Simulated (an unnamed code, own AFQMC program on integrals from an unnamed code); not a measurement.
**SiHO (doublet): quantum Monte Carlo beside coupled cluster at distance Si1–H3 = 1.391 Å, cc-pVDZ**

How near does AFQMC come to the top of the ladder for SiHO (doublet)?

Program: unnamed code, Gaussian basis, and an in-house AFQMC program on its integrals; all values are calculated. Level of theory: cc-pVDZ, frozen cores. These are calculated values, not measurements.

Plan: PBE (unrestricted); r2SCAN (unrestricted); PBE0 (unrestricted); B3LYP (unrestricted); wB97M-V (unrestricted); B2PLYP (unrestricted); CCSD(T) on UHF; CCSDT(Q) on UHF; Phaseless AFQMC, CISD trial on UHF; Phaseless AFQMC, single-determinant trial on UHF; Free-projection AFQMC, CISD trial on UHF.

## Step 1: The geometry

The geometry derives from a PBE0/def2-TZVP stationary point (not a proven minimum). One bond is set to the value named and the two fragments are kept rigid.

3 atoms, charge 0, spin multiplicity 2.

Atoms are counted from 1 here; the program's logs count them from 0.

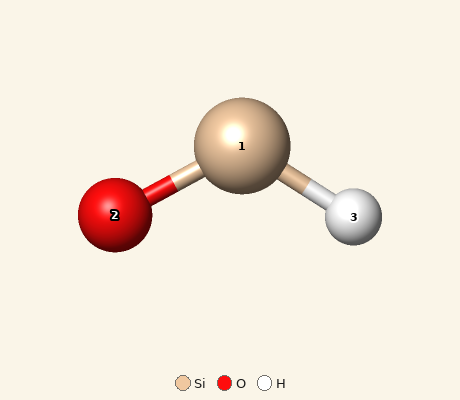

The geometry (silicon light orange, oxygen red, hydrogen white); atoms are numbered from 1 in the order of the file.

## Step 2: PBE (unrestricted)

The input, in.yaml:

```yaml
crystal:
  periodic: [false, false, false]
  atoms:
    - {symbol: Si, position_ang: [0.000000, -0.099134, 0.516605]}
    - {symbol: O, position_ang: [0.000000, 0.110124, -0.991926]}
    - {symbol: H, position_ang: [0.000000, 1.014268, 1.350400]}
basis:
  gaussian: {orbitals: cc-pVDZ}
magnetization: {spin_polarized: true, initial_magnetization: 1}
hamiltonian: {xc: {name: PBE}}
output: {orbitals: {seedname: orbitals}}
```

Launch:

```bash
> dft run in.yaml --threads 1 --pin off --events-out ev --progress --plain --max-ram 1382MiB
```

What it wrote:

```text
Functional definition: PBE
  name "PBE"
  cite "Perdew, Burke & Ernzerhof, Phys. Rev. Lett. 77, 3865 (1996) doi:10.1103/PhysRevLett.77.3865"
  parent pbe
  parameter kappa = 0.804
  parameter beta = 0.06672455060314922
  exchange = pbe_x(kappa = kappa, mu = beta*pi^2/3)
  correlation = pbe_c(beta = beta)
431 factors; their error is unknown
mean field evaluation 1: about -9923.8151 eV, gradient 4.7e1 eV
mean field evaluation 2: about -9783.7893 eV, gradient 1.4e2 eV
mean field evaluation 4: about -9932.0583 eV, gradient 1.2e1 eV
mean field evaluation 8: about -9932.8529 eV, gradient 3.6e-2 eV
mean field evaluation 16: about -9932.8353 eV, gradient 3.1e-5 eV
mean field -9932.83527390 eV, -365.0249635981 hartree, gradient 3.1e-5 eV, S^2 0.752903; 0 other end points of the search recorded, 0 dependent functions left out
reference -9932.83529845 eV, -365.0249645003 hartree; 12, 11 occupied and 25, 26 virtual orbitals, 431 factors
Total energy: -9932.83529845 eV, -365.0249645003 hartree
```

Wall time 0.33 s (1 thread of AMD EPYC 9R45 (Zen 5), shared host).

From the report: ⟨S²⟩ of the determinant 0.753 (pure doublet: 0.75).

## Step 3: r2SCAN (unrestricted)

in.yaml, as its differences from that of step 2:

```diff
@@ -9,3 +9,2 @@
 magnetization: {spin_polarized: true, initial_magnetization: 1}
-hamiltonian: {xc: {name: PBE}}
-output: {orbitals: {seedname: orbitals}}
+hamiltonian: {xc: {name: r2SCAN}}
```

Launched as before.

What it wrote:

```text
Functional definition: r2SCAN
  name "r2SCAN"
  cite "Furness, Kaplan, Ning, Perdew & Sun, J. Phys. Chem. Lett. 11, 8208 (2020) doi:10.1021/acs.jpclett.0c02405"
  cite "Furness, Kaplan, Ning, Perdew & Sun, J. Phys. Chem. Lett. 11, 9248 (2020) doi:10.1021/acs.jpclett.0c03077"
  parent r2scan
  parameter k0 = 0.174
  parameter k1 = 0.065
  parameter a1 = 4.9479
  exchange = r2scan_x(k0 = k0, k1 = k1, a1 = a1)
  correlation = r2scan_c
431 factors; their error is unknown
mean field evaluation 1: about -9929.3080 eV, gradient 4.4e1 eV
mean field evaluation 2: about -9814.6160 eV, gradient 1.3e2 eV
mean field evaluation 4: about -9936.9475 eV, gradient 7.7e0 eV
mean field evaluation 8: about -9937.2587 eV, gradient 8.4e-2 eV
mean field evaluation 16: about -9937.2588 eV, gradient 3.8e-5 eV
mean field -9937.25880235 eV, -365.1875252704 hartree, gradient 3.8e-5 eV, S^2 0.756434; 0 other end points of the search recorded, 0 dependent functions left out
reference -9937.25881041 eV, -365.1875255668 hartree; 12, 11 occupied and 25, 26 virtual orbitals, 431 factors
Total energy: -9937.25881041 eV, -365.1875255668 hartree
```

Run time: 0.72 s. Hardware: 1 thread of AMD EPYC 9R45 (Zen 5), shared host.

From the report: ⟨S²⟩ of the determinant 0.756 (pure doublet: 0.75).

## Step 4: PBE0 (unrestricted)

in.yaml, as its differences from that of step 3:

```diff
@@ -9,2 +9,3 @@
 magnetization: {spin_polarized: true, initial_magnetization: 1}
-hamiltonian: {xc: {name: r2SCAN}}
+hamiltonian: {xc: {name: PBE0}}
+output: {orbitals: {seedname: orbitals}}
```

Same command.

What it wrote:

```text
Functional definition: PBE0
  name "PBE0"
  cite "Adamo & Barone, J. Chem. Phys. 110, 6158 (1999) doi:10.1063/1.478522"
  cite "Perdew, Burke & Ernzerhof, Phys. Rev. Lett. 77, 3865 (1996) doi:10.1103/PhysRevLett.77.3865"
  parent pbe
  parameter a = 0.25
  parameter kappa = 0.804
  parameter beta = 0.06672455060314922
  exchange = (1 - a)*pbe_x(kappa = kappa, mu = beta*pi^2/3) + a*exact_x
  correlation = pbe_c(beta = beta)
356 factors; integrals over basis functions are off by at most 1.2e-3 eV
mean field evaluation 1: about -9926.1714 eV, gradient 4.1e1 eV
mean field evaluation 2: about -9852.0200 eV, gradient 1.2e2 eV
mean field evaluation 4: about -9933.2208 eV, gradient 3.2e0 eV
mean field evaluation 8: about -9933.3424 eV, gradient 8.6e-2 eV
mean field evaluation 16: about -9933.3425 eV, gradient 6.4e-4 eV
mean field -9933.34250036 eV, -365.0436038269 hartree, gradient 2.4e-5 eV, S^2 0.755823; 0 other end points of the search recorded, 0 dependent functions left out
reference -9933.34251872 eV, -365.0436045017 hartree; 12, 11 occupied and 25, 26 virtual orbitals, 356 factors
Total energy: -9933.34251872 eV, -365.0436045017 hartree
```

Wall time 0.48 s (1 thread of AMD EPYC 9R45 (Zen 5), shared host).

From the report: ⟨S²⟩ of the determinant 0.756 (pure doublet: 0.75).

## Step 5: B3LYP (unrestricted)

in.yaml, as its differences from that of step 4:

```diff
@@ -9,3 +9,2 @@
 magnetization: {spin_polarized: true, initial_magnetization: 1}
-hamiltonian: {xc: {name: PBE0}}
-output: {orbitals: {seedname: orbitals}}
+hamiltonian: {xc: {name: B3LYP}}
```

The command is unchanged.

What it wrote (excerpt; [...] marks lines left out):

```text
Functional definition: B3LYP
  name "B3LYP"
  cite "Stephens, Devlin, Chabalowski & Frisch, J. Phys. Chem. 98, 11623 (1994) doi:10.1021/j100096a001"
  cite "Becke, Phys. Rev. A 38, 3098 (1988) doi:10.1103/PhysRevA.38.3098"
  cite "Lee, Yang & Parr, Phys. Rev. B 37, 785 (1988) doi:10.1103/PhysRevB.37.785"
  cite "Vosko, Wilk & Nusair, Can. J. Phys. 58, 1200 (1980) doi:10.1139/p80-159"
[...]
356 factors; integrals over basis functions are off by at most 1.2e-3 eV
[...]
mean field -9939.48327694 eV, -365.2692732038 hartree, gradient 2.0e-5 eV, S^2 0.754807; 0 other end points of the search recorded, 0 dependent functions left out
reference -9939.48344497 eV, -365.2692793788 hartree; 12, 11 occupied and 25, 26 virtual orbitals, 356 factors
Total energy: -9939.48344497 eV, -365.2692793788 hartree
```

It took 0.45 s on 1 thread of AMD EPYC 9R45 (Zen 5), shared host.

From the report: ⟨S²⟩ of the determinant 0.755 (pure doublet: 0.75).

## Step 6: wB97M-V (unrestricted)

in.yaml, as its differences from that of step 5:

```diff
@@ -9,2 +9,3 @@
 magnetization: {spin_polarized: true, initial_magnetization: 1}
-hamiltonian: {xc: {name: B3LYP}}
+hamiltonian: {xc: {name: wB97M-V}}
+output: {orbitals: {seedname: orbitals}}
```

Launched as before.

What it wrote (excerpt; [...] marks lines left out):

```text
Functional definition: wB97M-V
  name "wB97M-V"
  cite "Mardirossian & Head-Gordon, J. Chem. Phys. 144, 214110 (2016) doi:10.1063/1.4952647"
  cite "Becke, J. Chem. Phys. 107, 8554 (1997) doi:10.1063/1.475007"
  cite "Vydrov & Van Voorhis, J. Chem. Phys. 133, 244103 (2010) doi:10.1063/1.3521275"
  # Of w^i u^j: cxij and so on, Table III.
[...]
  gx(w, u) = 1 - cx + cx01*u + cx10*w
  gss(w, u) = css00 + css04*u^4 + css10*w + css20*w^2 + css43*w^4*u^3
  gos(w, u) = cos00 + cos10*w + (cos20 + cos21*u)*w^2 + (cos60 + cos61*u)*w^6
[...]
      + integral(e_c_pw_mod_opposite_spin*gos(b97_w_opposite, b97_u_opposite)) + vv10(b, c)
356 factors; integrals over basis functions are off by at most 1.2e-3 eV
108 factors; integrals over basis functions are off by at most 1.3e-5 eV
[...]
mean field -9937.76590223 eV, -365.2061608473 hartree, gradient 6.4e-5 eV, S^2 0.754085; 0 other end points of the search recorded, 0 dependent functions left out
reference -9937.76593102 eV, -365.2061619052 hartree; 12, 11 occupied and 25, 26 virtual orbitals, 356 factors
Total energy: -9937.76593102 eV, -365.2061619052 hartree
```

Run time: 1.8 s. Hardware: 1 thread of AMD EPYC 9R45 (Zen 5), shared host.

From the report: ⟨S²⟩ of the determinant 0.754 (pure doublet: 0.75).

## Step 7: B2PLYP (unrestricted)

in.yaml, as its differences from that of step 6:

```diff
@@ -9,3 +9,3 @@
 magnetization: {spin_polarized: true, initial_magnetization: 1}
-hamiltonian: {xc: {name: wB97M-V}}
-output: {orbitals: {seedname: orbitals}}
+hamiltonian: {xc: {name: B2PLYP}}
+correlation: {electrons: outside_noble_gas}
```

Launched as before.

What it wrote (excerpt; [...] marks lines left out):

```text
Functional definition: B2PLYP
  name "B2PLYP"
  cite "Grimme, J. Chem. Phys. 124, 034108 (2006) doi:10.1063/1.2148954"
  cite "Becke, Phys. Rev. A 38, 3098 (1988) doi:10.1103/PhysRevA.38.3098"
  cite "Lee, Yang & Parr, Phys. Rev. B 37, 785 (1988) doi:10.1103/PhysRevB.37.785"
[...]
356 factors; integrals over basis functions are off by at most 1.2e-3 eV
[...]
mean field -9931.35451164 eV, -364.9705465887 hartree, gradient 6.3e-6 eV, S^2 0.761080; 2 other end points of the search recorded, 0 dependent functions left out
6 core orbitals not correlated: weight in the atoms' cores, before any rotation towards them, 1.000 or more for the frozen orbitals, at most 0.000 for the correlated occupied ones
reference -9931.35461830 eV, -364.9705505087 hartree; 6, 5 occupied and 25, 26 virtual orbitals, 356 factors
second order -9.53963148 eV of doubles, -0.00000000 eV of singles
Total energy: -9933.93031880 eV, -365.0652057563 hartree
```

Wall time 0.75 s (1 thread of AMD EPYC 9R45 (Zen 5), shared host).

From the report: ⟨S²⟩ of the determinant 0.761 (pure doublet: 0.75).

## Step 8: CCSD(T) on UHF

in.yaml, as its differences from that of step 7:

```diff
@@ -9,3 +9,2 @@
 magnetization: {spin_polarized: true, initial_magnetization: 1}
-hamiltonian: {xc: {name: B2PLYP}}
-correlation: {electrons: outside_noble_gas}
+correlation: {method: ccsd_t, electrons: outside_noble_gas, hamiltonian_folder: ham}
```

Launched as before.

What it wrote (excerpt; [...] marks lines left out):

```text
Functional definition: HF
  name "HF"
  cite "Fock, Z. Phys. 61, 126 (1930) doi:10.1007/BF01340294"
  parent pbe
[...]
356 factors; integrals over basis functions are off by at most 1.2e-3 eV
[...]
mean field -9913.39259435 eV, -364.3104583035 hartree, gradient 2.6e-6 eV, S^2 0.769095; 13 other end points of the search recorded, 0 dependent functions left out
determinant -9913.39259435 eV, -364.3104583035 hartree, with singles and doubles -9921.07856101 eV, -364.5929123684 hartree
determinant -9911.56421231 eV, -364.2432665030 hartree, with singles and doubles -9918.30501477 eV, -364.4909864242 hartree
determinant -9911.09825219 eV, -364.2261427844 hartree, with singles and doubles -9917.80077716 eV, -364.4724560339 hartree
determinant -9910.79160385 eV, -364.2148736657 hartree, with singles and doubles -9918.14492217 eV, -364.4851031297 hartree
determinant -9910.52489925 eV, -364.2050724523 hartree, with singles and doubles -9917.63568052 eV, -364.4663888443 hartree
determinant -9910.29726590 eV, -364.1967070810 hartree, with singles and doubles -9918.38221662 eV, -364.4938235398 hartree
determinant -9910.05040815 eV, -364.1876352261 hartree, with singles and doubles -9916.40271826 eV, -364.4210783169 hartree
determinant -9910.01043279 eV, -364.1861661587 hartree, with singles and doubles -9916.55245141 eV, -364.4265809086 hartree
6 core orbitals not correlated: weight in the atoms' cores, before any rotation towards them, 1.000 or more for the frozen orbitals, at most 0.000 for the correlated occupied ones
reference -9913.39259435 eV, -364.3104583035 hartree; 6, 5 occupied and 25, 26 virtual orbitals, 356 factors
second order -7.40757932 eV of doubles, -0.00000000 eV of singles
cycle   1  -7.68634456 eV  change   -3.8e-4 eV  update   2.0e-3
[...]
cycle   9  -7.68718824 eV  change    5.4e-6 eV  update   4.4e-6
perturbative correction -0.29572025 eV, -0.0108675186 hartree
Total energy: -9921.37550284 eV, -364.6038247795 hartree
```

Run time: 1.5 s. Hardware: 1 thread of AMD EPYC 9R45 (Zen 5), shared host.

From the report: ⟨S²⟩ of the determinant 0.769 (pure doublet: 0.75); correlation -7.9829 eV; T1 0.033; largest double amplitude 0.08.

This run also writes the integrals to the folder ham.

[end of part 1 of 2]
